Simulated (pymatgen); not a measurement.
# PrFe₂Ge₂: neutron powder diffraction

PrFe₂Ge₂ is tetragonal, space group I4/mmm (No. 139). This is a computed pattern, not a measured one: kinematic neutron intensities for neutrons of 1 Å from 1° to 55°, with the atoms at rest, nuclear scattering alone. Lines under 0.5 % of the strongest are left out.

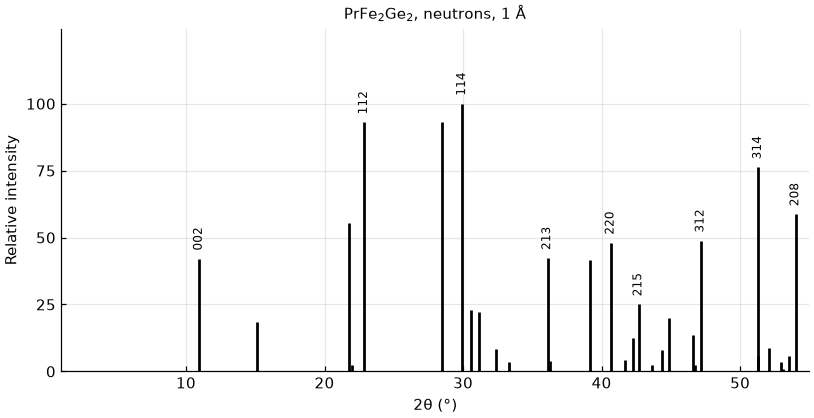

**Which spacing of lattice planes gives the strongest line?** d = λ / (2 sin θ) = 1.0000 / (2 × sin 14.960°) = 1.937 Å; the planes are (114).

**(200) stands at 28.45° and (002) at 10.96°. What are a and c of this tetragonal cell?** (200) gives a = d√(h² + k²) = 2.034 × 2.000 = 4.07 Å; (002) gives c = 2d = 2 × 5.237 = 10.48 Å.

**Where would the line at 10.96° stand with neutrons of 1.54 Å?** The spacing stays at 5.237 Å, so sin θ = 1.54 / (2 × 5.237) = 0.1470 and 2θ = 16.9°.

Cost of the run (pymatgen, neutron powder pattern, PrFe2Ge2): 1.4 s of wall time on 1 thread of Arm Neoverse V2, shared host.
